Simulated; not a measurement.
# BN: conductivity and thermopower by direction

BN (space group P6₃mc, No. 186); a = 2.555 Å and c = 4.225 Å. The plot compares the c axis with directions perpendicular to it, at 300 K. The bands were computed in the unnamed code with r²SCAN on 24 × 24 × 12 k-points. The curves assume rigid bands and one relaxation time τ for all carriers. The cell was relaxed with PBE.

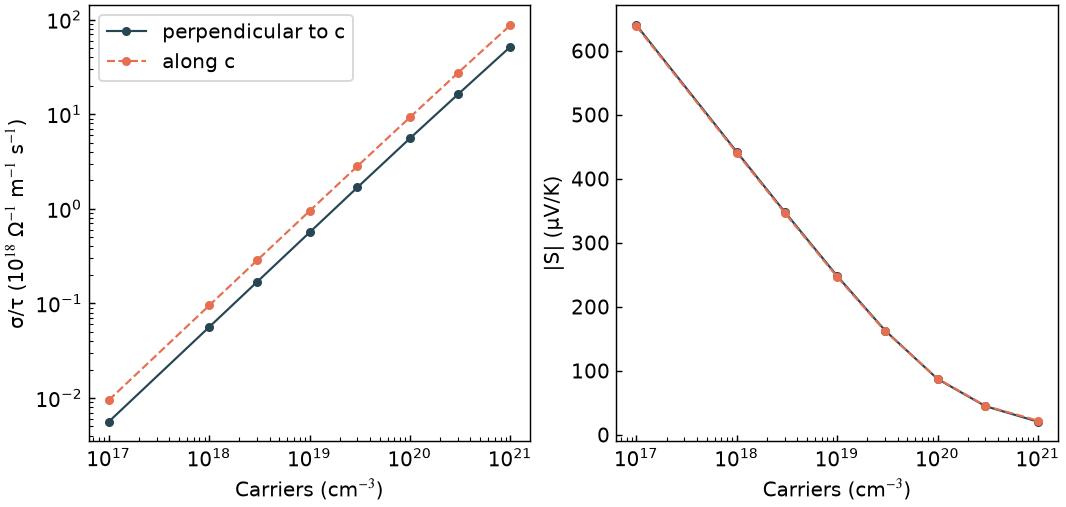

At 10²⁰ electrons per cm³ σ/τ is 1.7 times as large along c as perpendicular to it, and |S| is 88 µV/K in both. That is typical of a band with unequal masses: the masses set the conductivity in each direction, while the Seebeck coefficient depends mainly on where the Fermi level lies. The ratio is that of σ/τ; a relaxation time that depends on direction would change it. BN usually takes another structure.

Wall times in the study that this comes from, which may hold more runs than are used here (unnamed code, r2SCAN, BN, 4 atoms, k-mesh 12×12×6, cutoff 500 eV), all on 2 threads of Arm Neoverse V2, shared host:

| run | dense mesh | runs | wall time |
| --- | --- | --- | --- |
| SCF | – | 2 | 2.5 to 2.9 s each |
| SCF, dense-mesh levels and bands, from a saved state | 24×24×12 | 1 | 12 s |
| SCF and states at listed k-points, from a saved state | – | 1 | 4.9 s |
